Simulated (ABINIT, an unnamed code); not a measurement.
# Optical response of NaCdCl3 (model structure)

Aim: the dielectric function of NaCdCl3 (model structure), and the optical constants that follow from it. The cell was made here by substitution or stacking, whether or not such a phase is known. It was built so: All F replaced by Cl and Mg replaced by Cd in the Pm-3m structure of NaMgF3. The cell is first relaxed with the unnamed code.

Method: DFT, PBE, plane waves with norm-conserving potentials (PseudoDojo), scalar-relativistic, independent-particle linear optical response without local fields, in ABINIT 10.8.3.

### 1. The starting structure

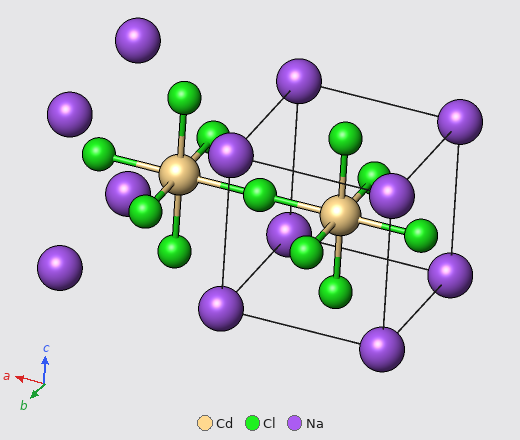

The cell as given, from a free direction (cadmium orange, chlorine green, sodium purple). 2×1×1 cells are drawn. Some periodic images of atoms are drawn too.

### 2. Relaxation

The structure was built or cut out here, so it is relaxed before any spectrum is computed.

This step: DFT, PBE, plane-wave PAW, default files, scalar-relativistic, relaxation (unnamed code).

The input, input.yaml:

```yaml
crystal:
  lattice:
    - [4.97739591, 0.0, 0.0]
    - [0.0, 4.97739591, 0.0]
    - [0.0, 0.0, 4.97739591]
  atoms:
    - { symbol: Cd, position: [0.5, 0.5, 0.5] }
    - { symbol: Cl, position: [0.0, 0.5, 0.5] }
    - { symbol: Cl, position: [0.5, 0.0, 0.5] }
    - { symbol: Cl, position: [0.5, 0.5, 0.0] }
    - { symbol: Na, position: [0.0, 0.0, 0.0] }
kpoints:
  mp_grid: { grid: [5, 5, 5] }
scf:
  occupations: { method: fermi_dirac, width: 0.05 }
hamiltonian:
  xc: pbe
output:
  forces: true
  stress: true
relax:
  f_tol: 0.02
  max_steps: 50
  cell: {}
```

Run with:

```console
$ dft run input.yaml --threads 4 --pin off --max-ram 8192MiB --backend cpu --events-out ev --progress --plain --runs-dir out
```

Numbers of over 12 decimals in the logs are rounded to 6 here.

What it wrote:

```text
Engine: dft, aarch64-unknown-linux-gnu
Pseudopotentials: kind: paw
Pseudopotential: Cd, paw, valence charge 20, recommended cutoff 420 eV (normal), Cd.paw
Pseudopotential: Cl, paw, valence charge 7, recommended cutoff 420 eV (normal), Cl.paw
Pseudopotential: Na, paw, valence charge 9, recommended cutoff 420 eV (normal), Na.paw
Functional definition: PBE
  parameter kappa = 0.804
  parameter beta = 0.066725
  exchange = pbe_x(kappa = kappa, mu = beta*pi^2/3)
  correlation = pbe_c(beta = beta)
Crystal: 5 atoms, lattice volume = 123.312 Å³
Basis set: ecut = 420 eV, 2469 PW (Γ), exchange–correlation on 72×72×72 points (8 copies of the dense FFT grid, shifted against one another)
Bands: 30, of which v1, the nominal top of the filled ones, is band 25 counted from 1 (24 counted from 0)
Symmetry: 48 space group operations
Space group: Pm-3m (ITA 221), of the structure as read, at distance tolerance 5.0e-5 Å
k-points: 10 of 125
Non-local potential: Cd, projectors of the file, l = 0: 3, l = 1: 2, l = 2: 2, l = 3: 1
Non-local potential: Cl, projectors of the file, l = 0: 2, l = 1: 2, l = 2: 2
Non-local potential: Na, projectors of the file, l = 0: 3, l = 1: 2, l = 2: 1
PAW form: soft (Blöchl's): semilocal exchange-correlation on the pseudo side does not see the compensation charge
PAW one-centre angular grid: Cd, 590 points (default); XC on 64 Gauss nodes
PAW one-centre angular grid: Cl, 110 points (default); XC on 64 Gauss nodes
PAW one-centre angular grid: Na, 110 points (default); XC on 64 Gauss nodes
Initial density: superposition of atomic densities (neutral atoms: chi_scale 0, normalization atom), corrected by the library's trained network
Initial wavefunctions: pseudopotential atomic-orbital guess
Functional: x = pbe(κ = 0.804, μ = 0.219515), c = pbe(β = 0.066725)
SCF iter   1: F=—  HF=-12985.195956 eV  |F-HF|=—  |Δ(HF+E_count)|=         —  Δρ=4.01e-4  dr2=2.89e-4  ethr=1.77e-3  ⟨swp⟩=6.4  Hψ=1291  notcnv=0
preconditioner: auto → Resta (q_TF=auto, 2.347 Å⁻¹)  ε∞=3.0  [insulator: Δε(μ)=2.321 eV  Ē_g=14.826 eV  σ=0.050 eV  W_gap=1.00  n_scr=26 (ndim 8)  ℏωp=21.1 eV  f_vac=0.178  D(μ)=0.00/eV (n_scr^D=0)  ε∞_Penn≈3.0]
SCF iter   2: F=—  HF=-12985.197377 eV  |F-HF|=—  |Δ(HF+E_count)|=   1.42e-3  Δρ=2.06e-4  dr2=8.09e-5  ethr=5.79e-7  ⟨swp⟩=3.0  Hψ=688  notcnv=0
SCF iter   3: F=—  HF=-12985.197485 eV  |F-HF|=—  |Δ(HF+E_count)|=   1.08e-4  Δρ=9.25e-5  dr2=1.78e-5  ethr=1.62e-7  ⟨swp⟩=2.0  Hψ=427  notcnv=0  defer=1
SCF iter   4: F=—  HF=-12985.197488 eV  |F-HF|=—  |Δ(HF+E_count)|=   2.63e-6  Δρ=3.85e-5  dr2=3.25e-6  ethr=3.55e-8  ⟨swp⟩=2.1  Hψ=396  notcnv=0  defer=2
SCF iter   5: F=—  HF=-12985.197487 eV  |F-HF|=—  |Δ(HF+E_count)|=   2.95e-7  Δρ=2.33e-5  dr2=6.14e-7  ethr=6.51e-9  ⟨swp⟩=2.3  Hψ=431  notcnv=0  defer=2
SCF iter   6: F=-12985.197487 eV  HF=-12985.197487 eV  |F-HF|=7.02e-10  |Δ(HF+E_count)|=   1.08e-7  Δρ=5.38e-6  dr2=4.03e-8  ethr=2.00e-10  ⟨swp⟩=3.3  Hψ=1158  notcnv=0
SCF 1 converged in 6 iterations: F = -12985.197487 eV  dr2 = 4.03e-8
  greatest PAW one-centre occupation: 1.000 electrons in one spin orbital (limit 2), on the Cd atom at site 0 (counted from 0), in its partial waves of l = 0
relax step   1: F+E_penalty+E_count = -12985.19748730 eV  Δ(F+E_penalty+E_count) = +0.000e0 eV  max|allowed force component| = 1.612e-28 eV/Å  Δτ_max = 0.0000 Å  P = +6.153 GPa  Ω = 123.312 Å³  (6 SCF iters, dr2 threshold 1.00e-7 eV, accepted)
Crystal: 5 atoms, lattice volume = 136.780 Å³
Basis set: ecut = 420 eV, 2721 PW (Γ), exchange–correlation on 72×72×72 points (8 copies of the dense FFT grid, shifted against one another)
Initial density: handed on by an earlier stage of this run
Initial wavefunctions: those handed on with the density
iter 1 solved again at ethr=9.15e-5 eV; its pass at ethr=3.10e-3 eV (dr2=4.57e-2 eV) is discarded
SCF iter   1: F=—  HF=-12985.508780 eV  |F-HF|=—  |Δ(HF+E_count)|=         —  Δρ=4.17e-3  dr2=4.13e-2  ethr=9.15e-5  ⟨swp⟩=1.0  Hψ=1510  notcnv=0
preconditioner: auto → Resta (q_TF=auto, 2.307 Å⁻¹)  ε∞=3.0  [insulator: Δε(μ)=2.173 eV  Ē_g=14.362 eV  σ=0.050 eV  W_gap=1.00  n_scr=26 (ndim 8)  ℏωp=20.1 eV  f_vac=0.214  D(μ)=0.00/eV (n_scr^D=0)  ε∞_Penn≈3.0]
SCF iter   2: F=—  HF=-12985.493618 eV  |F-HF|=—  |Δ(HF+E_count)|=   1.52e-2  Δρ=2.15e-3  dr2=7.85e-3  ethr=8.25e-5  ⟨swp⟩=2.0  Hψ=490  notcnv=0
SCF iter   3: F=—  HF=-12985.490530 eV  |F-HF|=—  |Δ(HF+E_count)|=   3.09e-3  Δρ=7.68e-4  dr2=1.48e-3  ethr=1.57e-5  ⟨swp⟩=1.0  Hψ=380  notcnv=0
SCF iter   4: F=—  HF=-12985.490010 eV  |F-HF|=—  |Δ(HF+E_count)|=   5.20e-4  Δρ=1.92e-4  dr2=7.57e-5  ethr=2.97e-6  ⟨swp⟩=2.5  Hψ=493  notcnv=0  defer=2
SCF iter   5: F=—  HF=-12985.490169 eV  |F-HF|=—  |Δ(HF+E_count)|=   1.59e-4  Δρ=8.33e-5  dr2=6.62e-6  ethr=1.51e-7  ⟨swp⟩=2.0  Hψ=462  notcnv=0
SCF iter   6: F=-12985.490171 eV  HF=-12985.490171 eV  |F-HF|=1.23e-7  |Δ(HF+E_count)|=   2.03e-6  Δρ=1.74e-5  dr2=3.01e-7  ethr=1.00e-9  ⟨swp⟩=3.3  Hψ=1178  notcnv=0
SCF 2 converged in 6 iterations: F = -12985.490171 eV  dr2 = 3.01e-7
relax step   2: F+E_penalty+E_count = -12985.49017122 eV  Δ(F+E_penalty+E_count) = -2.927e-1 eV  max|allowed force component| = 6.474e-29 eV/Å  Δτ_max = 0.0000 Å  P = +1.294 GPa  Ω = 136.780 Å³  energy of the carried Pulay correction = -1.578e-3 eV  (6 SCF iters, dr2 threshold 5.00e-7 eV, accepted)
Crystal: 5 atoms, lattice volume = 140.876 Å³
Basis set: ecut = 420 eV, 2777 PW (Γ), exchange–correlation on 72×72×72 points (8 copies of the dense FFT grid, shifted against one another)
iter 1 solved again at ethr=7.99e-6 eV; its pass at ethr=3.10e-3 eV (dr2=3.99e-3 eV) is discarded
SCF iter   1: F=—  HF=-12985.510870 eV  |F-HF|=—  |Δ(HF+E_count)|=         —  Δρ=1.21e-3  dr2=3.61e-3  ethr=7.99e-6  ⟨swp⟩=1.1  Hψ=1462  notcnv=0
preconditioner: auto → Resta (q_TF=auto, 2.296 Å⁻¹)  ε∞=3.5  [insulator: Δε(μ)=2.059 eV  Ē_g=11.622 eV  σ=0.050 eV  W_gap=1.00  n_scr=26 (ndim 8)  ℏωp=18.2 eV  f_vac=0.220  D(μ)=0.00/eV (n_scr^D=0)  ε∞_Penn≈3.5]
SCF iter   2: F=—  HF=-12985.509578 eV  |F-HF|=—  |Δ(HF+E_count)|=   1.29e-3  Δρ=5.99e-4  dr2=6.90e-4  ethr=7.21e-6  ⟨swp⟩=2.6  Hψ=495  notcnv=0
SCF iter   3: F=—  HF=-12985.509304 eV  |F-HF|=—  |Δ(HF+E_count)|=   2.74e-4  Δρ=2.26e-4  dr2=1.28e-4  ethr=1.38e-6  ⟨swp⟩=2.0  Hψ=486  notcnv=0
SCF iter   4: F=—  HF=-12985.509401 eV  |F-HF|=—  |Δ(HF+E_count)|=   9.69e-5  Δρ=5.28e-5  dr2=6.47e-6  ethr=2.56e-7  ⟨swp⟩=2.7  Hψ=511  notcnv=0
SCF iter   5: F=—  HF=-12985.509402 eV  |F-HF|=—  |Δ(HF+E_count)|=   1.07e-6  Δρ=2.43e-5  dr2=7.25e-7  ethr=1.29e-8  ⟨swp⟩=2.0  Hψ=465  notcnv=0
SCF iter   6: F=-12985.509403 eV  HF=-12985.509403 eV  |F-HF|=3.05e-8  |Δ(HF+E_count)|=   2.42e-7  Δρ=3.94e-6  dr2=1.61e-8  ethr=1.00e-9  ⟨swp⟩=4.0  Hψ=933  notcnv=0
SCF 3 converged in 6 iterations: F = -12985.509403 eV  dr2 = 1.61e-8
relax step   3: F+E_penalty+E_count = -12985.50940269 eV  Δ(F+E_penalty+E_count) = -1.923e-2 eV  max|allowed force component| = 3.939e-29 eV/Å  Δτ_max = 0.0000 Å  P = +0.272 GPa  Ω = 140.876 Å³  energy of the carried Pulay correction = -2.026e-3 eV  (6 SCF iters, dr2 threshold 5.00e-7 eV, accepted)
[...]
relax step   4: F+E_penalty+E_count = -12985.51030058 eV  Δ(F+E_penalty+E_count) = -8.979e-4 eV  max|allowed force component| = 2.624e-29 eV/Å  Δτ_max = 0.0000 Å  P = +0.018 GPa  Ω = 142.009 Å³  energy of the carried Pulay correction = -2.148e-3 eV  (5 SCF iters, dr2 threshold 1.85e-7 eV, accepted)
Initial wavefunctions: pseudopotential atomic-orbital guess (no wavefunctions were taken with the density)
iter 1 solved again at ethr=3.66e-7 eV; its pass at ethr=3.10e-3 eV (dr2=1.83e-4 eV) is discarded
SCF iter   1: F=—  HF=-12985.505796 eV  |F-HF|=—  |Δ(HF+E_count)|=         —  Δρ=3.42e-4  dr2=1.02e-5  ethr=3.66e-7  ⟨swp⟩=3.2  Hψ=2033  notcnv=0
preconditioner: auto → Resta (q_TF=auto, 2.293 Å⁻¹)  ε∞=3.5  [insulator: Δε(μ)=2.013 eV  Ē_g=11.600 eV  σ=0.050 eV  W_gap=1.00  n_scr=26 (ndim 8)  ℏωp=18.2 eV  f_vac=0.220  D(μ)=0.00/eV (n_scr^D=0)  ε∞_Penn≈3.5]
SCF iter   2: F=—  HF=-12985.510337 eV  |F-HF|=—  |Δ(HF+E_count)|=   4.54e-3  Δρ=1.69e-4  dr2=2.44e-6  ethr=2.04e-8  ⟨swp⟩=2.0  Hψ=551  notcnv=0
SCF iter   3: F=—  HF=-12985.511966 eV  |F-HF|=—  |Δ(HF+E_count)|=   1.63e-3  Δρ=3.90e-5  dr2=1.47e-7  ethr=4.89e-9  ⟨swp⟩=2.0  Hψ=510  notcnv=0
SCF iter   4: F=—  HF=-12985.512053 eV  |F-HF|=—  |Δ(HF+E_count)|=   8.65e-5  Δρ=2.29e-6  dr2=6.65e-9  ethr=2.95e-10  ⟨swp⟩=2.0  Hψ=540  notcnv=0
SCF iter   5: F=—  HF=-12985.512053 eV  |F-HF|=—  |Δ(HF+E_count)|=   1.63e-8  Δρ=7.91e-7  dr2=1.38e-9  ethr=1.33e-11  ⟨swp⟩=2.0  Hψ=500  notcnv=0
SCF iter   6: F=—  HF=-12985.512053 eV  |F-HF|=—  |Δ(HF+E_count)|=   3.85e-9  Δρ=2.66e-7  dr2=2.11e-10  ethr=2.76e-12  ⟨swp⟩=2.1  Hψ=496  notcnv=0
SCF iter   7: F=-12985.512053 eV  HF=-12985.512053 eV  |F-HF|=2.55e-11  |Δ(HF+E_count)|=  1.42e-10  Δρ=9.75e-8  dr2=1.86e-11  ethr=1.00e-12  ⟨swp⟩=4.0  Hψ=973  notcnv=0
SCF 5 converged in 7 iterations: F = -12985.512053 eV  dr2 = 1.86e-11
relax step   5: F+E_penalty+E_count = -12985.51205271 eV  Δ(F+E_penalty+E_count) = -1.752e-3 eV  max|allowed force component| = 3.265e-29 eV/Å  Δτ_max = 0.0000 Å  P = +0.016 GPa  Ω = 142.009 Å³  stress off target by 1.64e-2 GPa  SCF on the basis re-selected at this cell (its energy is not comparable with the rows above)  (7 SCF iters)
basis re-selected at this cell: Δ(F+E_penalty+E_count) = -1.752e-3 eV, ΔP = -0.001 GPa vs the last step (what re-selecting the basis moved, of the pressure what is left beyond the Pulay correction that the steps carried, after the strain that the cell walked since its last selection, with what the two solves' SCF thresholds leave and, on support functions, any second-order correction that the steps lacked; it is no m [...]
SCF converged after 7 iterations
Free energy (F): -12985.512053 eV
Harris-Foulkes:  -12985.512053 eV  (|F-HF|=2.55e-11)
Internal energy: -12985.512053 eV  (E = F + TS)
E sigma→0 (E₀):  -12985.512053 eV
Fermi energy:    2.962596 eV
--- Per-component energies (eV) ---
  E_band       = -880.687316
  E_kinetic    = 1108.059158
  E_local      = -6901.889327  (includes V_loc(G=0)·N_el)
  E_nonlocal   = 235.681737
  E_hartree    = 2943.974072
  E_xc         = -536.268529
  E_vxc        = -636.656825  (∫ρ·V_xc dr)
  E_paw        = -6326.310386  (= ΣΔE_a)
  E_vpaw       = -573.830567  (= ΣTr[D̂ρ^β])
  E_aug_tail   = 0.000259  (compensation charges beyond the density's cutoff)
  E_ewald      = -3508.759035
  E_smearing   = -0.000000  (= −TS)
  E_closure    = 0.000000  (closes the sum)
  Σ components = -12985.512053   (vs F -12985.512053, Δ=0.00e0)
--- Forces (eV/Å), atoms counted from 1 ---
  atom   1  Cd     0.00000000     0.00000000     0.00000000
  atom   2  Cl     0.00000000     0.00000000     0.00000000
  atom   3  Cl     0.00000000     0.00000000     0.00000000
  atom   4  Cl     0.00000000     0.00000000    -0.00000000
  atom   5  Na     0.00000000     0.00000000     0.00000000
  max |Σ_I F_I| component: 4.71e-29 eV/Å
--- Stress (GPa, compression-positive) ---
        0.016446      -0.000000       0.000000
       -0.000000       0.016446       0.000000
        0.000000       0.000000       0.016446
  P = ⅓ Tr σ = 0.0164 GPa (0.164 kbar)
--- Relaxed structure (4 steps of the walk, 4 accepted, 1 SCFs on fresh bases) ---
  F+E_penalty+E_count = -12985.51205271 eV   max|allowed force component| = 3.265e-29 eV/Å   (the final SCF, on the basis selected at the relaxed cell)
  cell:  # Å, volume = 142.0094 Å³
    - [5.217218, 0, 0]
    - [0, 5.217218, 0]
    - [0.0, 0, 5.217218]
  atoms:
    - { symbol: Cd, position: [0.5, 0.5, 0.5] }
    - { symbol: Cl, position: [0, 0.5, 0.5] }
    - { symbol: Cl, position: [0.5, 0, 0.5] }
    - { symbol: Cl, position: [0.5, 0.5, 0] }
    - { symbol: Na, position: [0, 0, 0] }
```

The job ended after 2.6 s (4 threads of Arm Neoverse V2, shared host; peak memory 0.43 GiB; 9.2 s of CPU time).

Step by step:

```tsv
step	energy less that of the first step (eV)	largest force component (eV/Å)	pressure (GPa)	volume (Å³)
1	0.0000	0.0000	6.15	123.31
2	-0.2927	0.0000	1.29	136.78
3	-0.3119	0.0000	0.27	140.88
4	-0.3128	0.0000	0.02	142.01
5*	-0.3146	0.0000	0.02	142.01
```

Relaxation steps marked * repeat the geometry before them on a plane-wave basis chosen anew for their cell, so energy and pressure can jump there.

The run keeps the 48 symmetry operations that it works with, so distortions that break them were not tested.

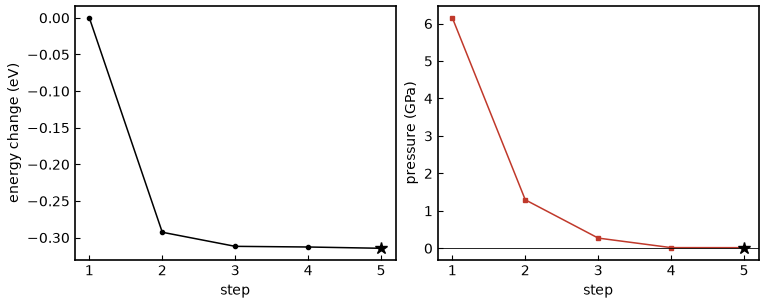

Energy and pressure along the relaxation. Stars mark steps on a basis chosen anew.

```tsv
conventional cell, symmetrised	before	after	change
a (Å)	4.977	5.217	+4.8 %
b (Å)	4.977	5.217	+4.8 %
c (Å)	4.977	5.217	+4.8 %
volume (Å³/atom)	24.66	28.40	+15.2 %
```

The relaxed structure:

```xyz
5
Lattice="5.2172 0.0000 0.0000 0.0000 5.2172 0.0000 0.0000 0.0000 5.2172" Properties=species:S:1:pos:R:3 pbc="T T T"
Cd    2.6086    2.6086    2.6086
Cl    0.0000    2.6086    2.6086
Cl    2.6086    0.0000    2.6086
Cl    2.6086    2.6086    0.0000
Na    0.0000    0.0000    0.0000
```

The relaxation ends with a pressure of 0.02 GPa.

(Part 1 of 2 ends here.)

[Logs are printed without paths, hosts, clocks, repeated set-up lines and the standing remarks that a program may print on its own settings, such as how far it seeks lower states.]

[Hosts, paths, dates, database ids (printed as entryN), source tags and the programs' standing remarks are cut or masked in the printed files.]
